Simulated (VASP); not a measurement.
# BaC₂: electron bands

BaC₂ (space group I4/mmm, No. 139), a = 4.407 Å and c = 7.269 Å. These bands were computed with LDA in VASP (12 × 12 × 12 k-points). Zero is the top of the valence band.

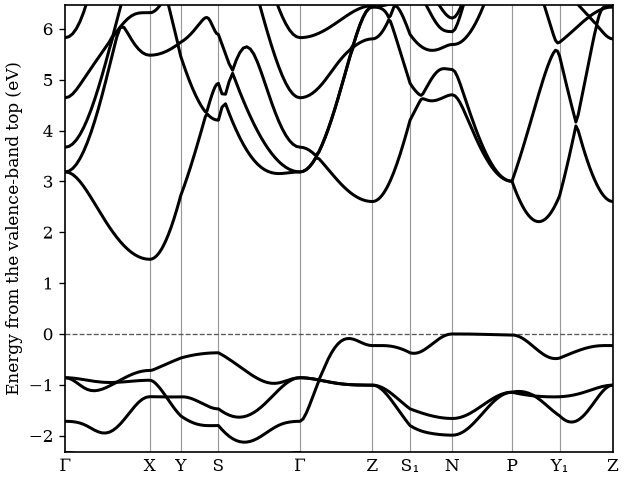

**Where on the path does the valence band peak?** At N.

**Where is the bottom of the conduction band?** At X.

**Is the gap on this path direct, and how large is it?** Indirect, 1.47 eV; the smallest vertical gap is 2.19 eV.

Gaps from LDA tend to fall short of measured ones, often by a third or more. The run leaves out spin–orbit coupling, which splits some of these bands by up to a few tenths of an eV. The structure is taken as given: this run doesn't tell whether it is the form that the compound takes at room conditions.

Cost of the run (VASP, SCF and bands, LDA, BaC2, 3 atoms, k-mesh 12×12×12, cutoff 520 eV): 2.3 min of wall time on 4 MPI ranks of Intel Xeon Platinum 8259CL at 2.50GHz (Skylake/Cascade Lake), shared host.
